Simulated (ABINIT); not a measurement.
# The band structure of C

Diamond (C) (space group Fd3̄m, No. 227); a = 3.567 Å. The plot shows bands taken from an LDA calculation by ABINIT (a plane-wave cutoff of 1007 eV). Dots are the computed points. Zero is the top of the valence band.

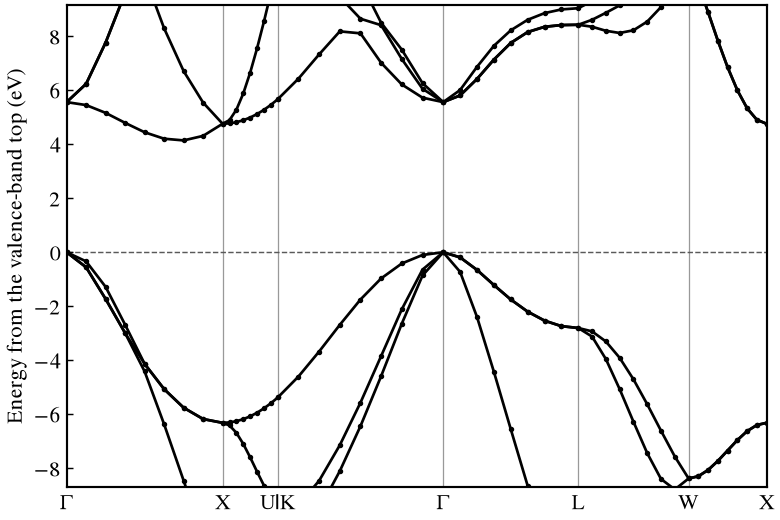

On the lines shown, the highest filled state is at Γ, the lowest empty one between X and Γ (about 25 % of the way from X). That makes an indirect gap of 4.14 eV. Vertical transitions start at 5.56 eV, at Γ. LDA as a rule gives too small a gap, so the measured one is probably larger.

| point | highest filled (eV) | lowest empty (eV) | difference (eV) |
| --- | --- | --- | --- |
| Γ | 0.00 | 5.56 | 5.56 |
| X | −6.32 | 4.76 | 11.08 |
| U | −5.38 | 5.67 | 11.05 |
| K | −5.38 | 5.67 | 11.05 |
| L | −2.81 | 8.43 | 11.23 |
| W | −8.38 | 10.50 | 18.88 |

Some of these levels lie outside the frame of the plot.

Wall times in the study that this comes from, which may hold more runs than are used here (ABINIT, LDA, C, 2 atoms, cutoff 37 Ha), all on 4 MPI ranks of Arm Neoverse V1, shared host:

| run | k-mesh | wall time |
| --- | --- | --- |
| SCF | 10×10×10 | 3.6 s |
| bands | – | 3.3 s |

Each time is that of one step. Some steps read the files of earlier runs, which need not all be listed here.
